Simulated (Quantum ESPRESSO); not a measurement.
## InP (F-43m): potentials for phonons

Wanted: the same phonon run on InP (F-43m) at several levels.

Method: DFT LDA, scalar-relativistic, plane waves, PseudoDojo norm-conserving pseudopotentials, in Quantum ESPRESSO 7.5.

The experiments to compare with:

For InP, zinc blende (B3) (undoped (001) wafer, vertical gradient freeze, not indented), “Effect of the Indentation Load on the Raman Spectra of the InP Crystal” (2022, pmc:9331096) gives, by confocal micro-Raman, 532 nm: Raman mode (TO) 306.9 ± 0.3 cm⁻¹ [TO mode is forbidden in backscattering from a (001) surface, so the line is weak].

The database entry behind the starting cell differs from later determinations by our own check (0.1 to 0.3 % short, probably kX units), so it need not match the best structure at ambient conditions.

## (1) Set-up

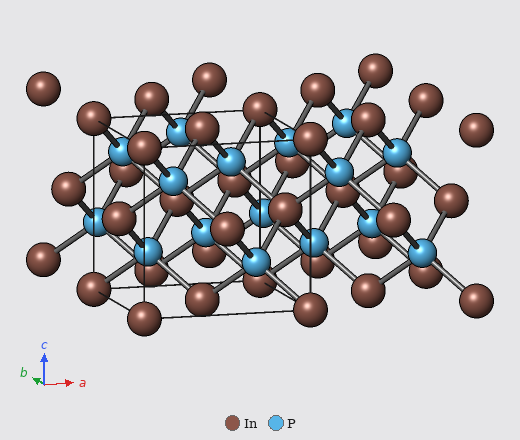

The starting structure, seen slightly off an axis (indium brown, phosphorus blue). 2×2×1 cells are drawn. This picture shows the conventional cell, with its axes. Bonds to atoms that aren't drawn are left out. Some periodic images of atoms are drawn too.

## (2) A first look

Before anything dear is run, a loose run with smearing shows whether this is a metal and how far the cell is from rest.

probe.in

```
&CONTROL
  calculation = 'scf'
  prefix      = 'x'
  outdir      = './tmp'
  pseudo_dir  = './pseudo'
  tprnfor     = .true.
  tstress     = .true.
  verbosity   = 'high'
/
&SYSTEM
  ibrav       = 0
  nat         = 2
  ntyp        = 2
  ecutwfc     = 70.0
  occupations = 'smearing'
  smearing    = 'gaussian'
  degauss     = 0.01
/
&ELECTRONS
  conv_thr         = 1.0d-07
  mixing_beta      = 0.7
  electron_maxstep = 100
/
ATOMIC_SPECIES
 In    114.8180  In.upf
 P      30.9738  P.upf
CELL_PARAMETERS angstrom
    -2.930500000    0.000000000    2.930500000
     0.000000000    2.930500000    2.930500000
    -2.930500000    2.930500000    0.000000000
ATOMIC_POSITIONS crystal
 In     0.000000000   0.000000000   0.000000000
 P      0.250000000   0.250000000   0.250000000
K_POINTS automatic
 6 6 6 0 0 0
```

Run with:

```bash
> OMP_NUM_THREADS=1 mpirun -n 4 pw.x -nk 4 -in probe.in > probe.out
```

What it wrote:

```text
[banners, grids, parts of the stress and lines that vanish by symmetry left out]
Program PWSCF v.7.5
     Message from routine setup:
     using ibrav=0 with symmetry is DISCOURAGED, use correct ibrav instead
[...]
kinetic-energy cutoff     =      70.0000  Ry
     charge density cutoff     =     280.0000  Ry
     scf convergence threshold =      1.0E-07
[...]
Exchange-correlation= SLA  PW   NOGX NOGC
                           (   1   4   0   0   0   0   0)
[...]
24 Sym. Ops. (no inversion) found
[...]
(     0          1          0      )
                  (     0          0          1      )
[...]
(  0.0000000  1.0000000  0.0000000 )
                  ( -0.0000000 -0.0000000  1.0000000 )
[...]
(     1          0         -1      )
                  (     0          0         -1      )
[...]
(  0.0000000  1.0000000  0.0000000 )
[...]
(    -1          0          1      )
                  (    -1          0          0      )
[...]
( -0.0000000 -0.0000000  1.0000000 )
                  (  0.0000000 -1.0000000 -0.0000000 )
[...]
number of k points=    16  Gaussian smearing, width (Ry)=  0.0100
[...]
End of self-consistent calculation
[...]
the Fermi energy is     7.1494 ev
!    total energy              =    -146.43743372 Ry
[...]
convergence has been achieved in   6 iterations
[...]
atom    1 type  1   force =    -0.00000000   -0.00000000   -0.00000000
     atom    2 type  2   force =     0.00000000    0.00000000   -0.00000000
[...]
Total force =     0.000000     Total SCF correction =     0.000000
[...]
total   stress  (Ry/bohr**3)                   (kbar)     P=      -13.93
[...]
XML data file, charge density, pseudopotentials, collected wavefunctions

   JOB DONE.
```

The job ended after 3.7 s (4 MPI ranks of Arm Neoverse V1, shared host).

Read from the output:

* volume per atom: 25.17 Å³
* pressure: -1.393 GPa
* gap on the k-mesh: 0.4830 eV

A gap of 0.48 eV opens on this mesh, so the crystal is taken as an insulator; the start stands at -1.4 GPa.

## (3) Relaxing the cell and atoms

The relaxation runs at a cutoff a fifth above that of the response, since stress converges more slowly with the basis than frequencies do. Forces and stress are brought to rest with tight thresholds.

relax.in

```
&CONTROL
  calculation   = 'vc-relax'
  prefix        = 'x'
  outdir        = './tmp'
  pseudo_dir    = './pseudo'
  tprnfor       = .true.
  tstress       = .true.
  forc_conv_thr = 2.0d-05
  etot_conv_thr = 1.0d-07
  nstep         = 40
/
&SYSTEM
  ibrav       = 0
  nat         = 2
  ntyp        = 2
  ecutwfc     = 84
  occupations = 'fixed'
  nbnd        = 11
/
&ELECTRONS
  conv_thr         = 1.0d-11
  mixing_beta      = 0.7
  electron_maxstep = 100
/
&IONS
/
&CELL
  press_conv_thr = 0.2
/
ATOMIC_SPECIES
 In    114.8180  In.upf
 P      30.9738  P.upf
CELL_PARAMETERS angstrom
    -2.930500000    0.000000000    2.930500000
     0.000000000    2.930500000    2.930500000
    -2.930500000    2.930500000    0.000000000
ATOMIC_POSITIONS crystal
 In     0.000000000   0.000000000   0.000000000
 P      0.250000000   0.250000000   0.250000000
K_POINTS automatic
 10 10 10 0 0 0
```

Run with:

```bash
> OMP_NUM_THREADS=1 mpirun -n 4 pw.x -nk 4 -in relax.in > relax.out
```

What it wrote:

```text
[banners, grids, parts of the stress and lines that vanish by symmetry left out]
[banner, memory and clock lines left out]
Program PWSCF v.7.5

[...]
kinetic-energy cutoff     =      84.0000  Ry
     charge density cutoff     =     336.0000  Ry
     scf convergence threshold =      1.0E-11
[...]
energy convergence thresh.=      1.0E-07
     force convergence thresh. =      2.0E-05
     press convergence thresh. =      2.0E-01
     Exchange-correlation= SLA  PW   NOGX NOGC
                           (   1   4   0   0   0   0   0)
[...]
24 Sym. Ops. (no inversion) found
[...]
number of k points=    47
[...]
End of self-consistent calculation
[...]
highest occupied, lowest unoccupied level (ev):     6.8815    7.3682
!    total energy              =    -146.43854407 Ry
[...]
convergence has been achieved in  11 iterations
[...]
atom    1 type  1   force =    -0.00000000   -0.00000000    0.00000000
     atom    2 type  2   force =     0.00000000    0.00000000    0.00000000
     Total force =     0.000000     Total SCF correction =     0.000000
[...]
total   stress  (Ry/bohr**3)                   (kbar)     P=      -13.41
[...]
number of bfgs steps    =   0
[...]
CELL_PARAMETERS (angstrom)
[...]
ATOMIC_POSITIONS (crystal)
In               0.0000000000       -0.0000000000       -0.0000000000
P                0.2500000000        0.2500000000        0.2500000000
[...]
New effective cutoffs (rho, wfc):  337.52   84.38
[...]
End of self-consistent calculation
[...]
highest occupied, lowest unoccupied level (ev):     6.9697    7.4940
!    total energy              =    -146.43871996 Ry
[...]
convergence has been achieved in   7 iterations
[...]
atom    1 type  1   force =    -0.00000000   -0.00000000   -0.00000000
     atom    2 type  2   force =     0.00000000    0.00000000   -0.00000000
     Total force =     0.000000     Total SCF correction =     0.000000
[...]
total   stress  (Ry/bohr**3)                   (kbar)     P=       -8.89
[...]
number of bfgs steps    =   1
[...]
CELL_PARAMETERS (angstrom)
[...]
ATOMIC_POSITIONS (crystal)
In              -0.0000000000       -0.0000000000        0.0000000000
P                0.2500000000        0.2500000000        0.2500000000
[...]
New effective cutoffs (rho, wfc):  339.85   84.96
[...]
End of self-consistent calculation
[...]
highest occupied, lowest unoccupied level (ev):     7.1038    7.6845
!    total energy              =    -146.43884637 Ry
[...]
convergence has been achieved in   8 iterations
[...]
atom    1 type  1   force =    -0.00000000    0.00000000   -0.00000000
     atom    2 type  2   force =     0.00000000    0.00000000    0.00000000
     Total force =     0.000000     Total SCF correction =     0.000000
[...]
total   stress  (Ry/bohr**3)                   (kbar)     P=       -1.80
[...]
number of bfgs steps    =   2
[...]
CELL_PARAMETERS (angstrom)
[...]
ATOMIC_POSITIONS (crystal)
[...]
New effective cutoffs (rho, wfc):  340.44   85.11
[...]
End of self-consistent calculation
[...]
highest occupied, lowest unoccupied level (ev):     7.1379    7.7329
!    total energy              =    -146.43885158 Ry
[...]
convergence has been achieved in   7 iterations
[...]
atom    1 type  1   force =     0.00000000    0.00000000   -0.00000000
     atom    2 type  2   force =     0.00000000    0.00000000   -0.00000000
     Total force =     0.000000     Total SCF correction =     0.000000
[...]
total   stress  (Ry/bohr**3)                   (kbar)     P=        0.04
[...]
number of bfgs steps    =   3
[...]
small trust_radius: resetting bfgs history
[...]
CELL_PARAMETERS (angstrom)
[...]
ATOMIC_POSITIONS (crystal)
[...]
New effective cutoffs (rho, wfc):  340.43   85.11
[...]
End of self-consistent calculation
[...]
highest occupied, lowest unoccupied level (ev):     7.1376    7.7325
!    total energy              =    -146.43885158 Ry
[...]
convergence has been achieved in   3 iterations
[...]
atom    1 type  1   force =    -0.00000000   -0.00000000    0.00000000
     atom    2 type  2   force =     0.00000000    0.00000000   -0.00000000
     Total force =     0.000000     Total SCF correction =     0.000000
[...]
total   stress  (Ry/bohr**3)                   (kbar)     P=        0.03
[...]
bfgs converged in   5 scf cycles and   4 bfgs steps
[...]
End of BFGS Geometry Optimization
     Final enthalpy           =    -146.4388515834 Ry
     File ./tmp/x.bfgs deleted, as requested
[...]
CELL_PARAMETERS (angstrom)
[...]
ATOMIC_POSITIONS (crystal)
In              -0.0000000000       -0.0000000000        0.0000000000
P                0.2500000000        0.2500000000        0.2500000000
[...]
Final scf calculation at the relaxed structure.
[...]
kinetic-energy cutoff     =      84.0000  Ry
     charge density cutoff     =     336.0000  Ry
     scf convergence threshold =      1.0E-13
[...]
press convergence thresh. =      2.0E-01
     Exchange-correlation= SLA  PW   NOGX NOGC
                           (   1   4   0   0   0   0   0)
[...]
24 Sym. Ops. (no inversion) found
[...]
number of k points=    47
[...]
c_bands:  1 eigenvalues not converged
     c_bands:  1 eigenvalues not converged
     c_bands:  1 eigenvalues not converged
     c_bands:  1 eigenvalues not converged
[...]
End of self-consistent calculation
[...]
highest occupied, lowest unoccupied level (ev):     7.1376    7.7325
!    total energy              =    -146.43885035 Ry
[...]
convergence has been achieved in  13 iterations
[...]
atom    1 type  1   force =    -0.00000000   -0.00000000   -0.00000000
     atom    2 type  2   force =     0.00000000    0.00000000    0.00000000
     Total force =     0.000000     Total SCF correction =     0.000000
[...]
total   stress  (Ry/bohr**3)                   (kbar)     P=        0.02
[...]
XML data file, charge density, pseudopotentials, collected wavefunctions
```

It took 60 s on 4 MPI ranks; 4 min of CPU time.

Step by step:

| step | energy less that of the first step (eV) | largest force (eV/Å) | pressure (GPa) | volume (Å³) |
| --- | --- | --- | --- | --- |
| 1 | 0.0000 | 0.0000 | -1.34 | 50.33 |
| 2 | -0.0024 | 0.0000 | -0.89 | 49.99 |
| 3 | -0.0041 | 0.0000 | -0.18 | 49.48 |
| 4 | -0.0042 | 0.0000 | 0.00 | 49.35 |
| 5 | -0.0042 | 0.0000 | 0.00 | 49.35 |
| 6 | -0.0042 | 0.0000 | 0.00 | 49.35 |

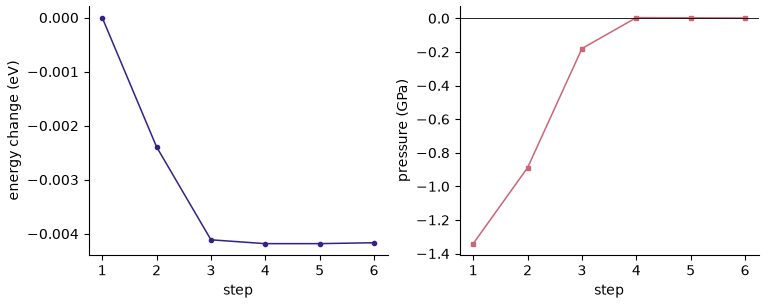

Energy and pressure along the relaxation.

| conventional cell, symmetrised | before | after | change |
| --- | --- | --- | --- |
| a (Å) | 5.861 | 5.823 | -0.7 % |
| b (Å) | 5.861 | 5.823 | -0.7 % |
| c (Å) | 5.861 | 5.823 | -0.7 % |
| volume (Å³/atom) | 25.17 | 24.68 | -2.0 % |

Final coordinates:

```xyz
2
Lattice="-2.9113 0.0000 2.9113 0.0000 2.9113 2.9113 -2.9113 2.9113 0.0000" Properties=species:S:1:pos:R:3 pbc="T T T"
In    0.0000    0.0000    0.0000
P    -1.4556    1.4556    1.4556
```

The last row of the table of steps is pw.x's closing run on a basis chosen anew for the final cell, so its energy can jump.

Read from the output:

```yaml
volume_per_atom: 24.68 Å³
pressure: 0.002 GPa
gap_on_the_k_mesh: 0.5949 eV
```

The volume changes by -2.0 % from the cell with which this run began.

## (4) Self-consistent run for the response

Perturbation theory inherits every error of the wavefunctions, so the threshold is set near the limit of the arithmetic. With a gap, occupations are fixed, which also allows the response to an electric field.

scf.in

```
&CONTROL
  calculation = 'scf'
  prefix      = 'x'
  outdir      = './tmp'
  pseudo_dir  = './pseudo'
  tprnfor     = .true.
  tstress     = .true.
/
&SYSTEM
  ibrav       = 0
  nat         = 2
  ntyp        = 2
  ecutwfc     = 70.0
  occupations = 'fixed'
  nbnd        = 11
/
&ELECTRONS
  conv_thr         = 1.0d-12
  mixing_beta      = 0.7
  electron_maxstep = 100
/
ATOMIC_SPECIES
 In    114.8180  In.upf
 P      30.9738  P.upf
CELL_PARAMETERS angstrom
    -2.911293196    0.000000000    2.911293196
     0.000000000    2.911293196    2.911293196
    -2.911293196    2.911293196    0.000000000
ATOMIC_POSITIONS crystal
 In     0.000000000   0.000000000   0.000000000
 P      0.250000000   0.250000000   0.250000000
K_POINTS automatic
 12 12 12 0 0 0
```

Run with:

```bash
> OMP_NUM_THREADS=1 mpirun -n 4 pw.x -nk 4 -in scf.in > scf.out
```

What it wrote:

```text
[banners, grids, parts of the stress and lines that vanish by symmetry left out]
[banner, memory and clock lines left out]
Program PWSCF v.7.5

[...]
kinetic-energy cutoff     =      70.0000  Ry
     charge density cutoff     =     280.0000  Ry
     scf convergence threshold =      1.0E-12
[...]
Exchange-correlation= SLA  PW   NOGX NOGC
                           (   1   4   0   0   0   0   0)
[...]
24 Sym. Ops. (no inversion) found
[...]
number of k points=    72
[...]
c_bands:  1 eigenvalues not converged
[...]
End of self-consistent calculation
[...]
highest occupied, lowest unoccupied level (ev):     7.1373    7.7324
!    total energy              =    -146.43884934 Ry
[...]
convergence has been achieved in  11 iterations
[...]
atom    1 type  1   force =     0.00000000   -0.00000000    0.00000000
     atom    2 type  2   force =    -0.00000000    0.00000000   -0.00000000
     Total force =     0.000000     Total SCF correction =     0.000000
[...]
total   stress  (Ry/bohr**3)                   (kbar)     P=        0.03
[...]
XML data file, charge density, pseudopotentials, collected wavefunctions
```

Wall time 18 s (4 MPI ranks).

Numbers from this step:

| Quantity | Value |
| --- | --- |
| pressure | 0.003000 GPa |
| gap on the k-mesh | 0.5951 eV |

The cell stands at 0.0030 GPa, close enough for phonons.

[end of part 1 of 3]

[Host names and launcher messages were left out of these logs when they were recorded.]

[Logs are printed without paths, hosts, clocks, repeated set-up lines and the standing remarks that a program may print on its own settings, such as how far it seeks lower states.]

[Hosts, paths, dates, database ids (printed as entryN), source tags and the programs' standing remarks are cut or masked in the printed files.]
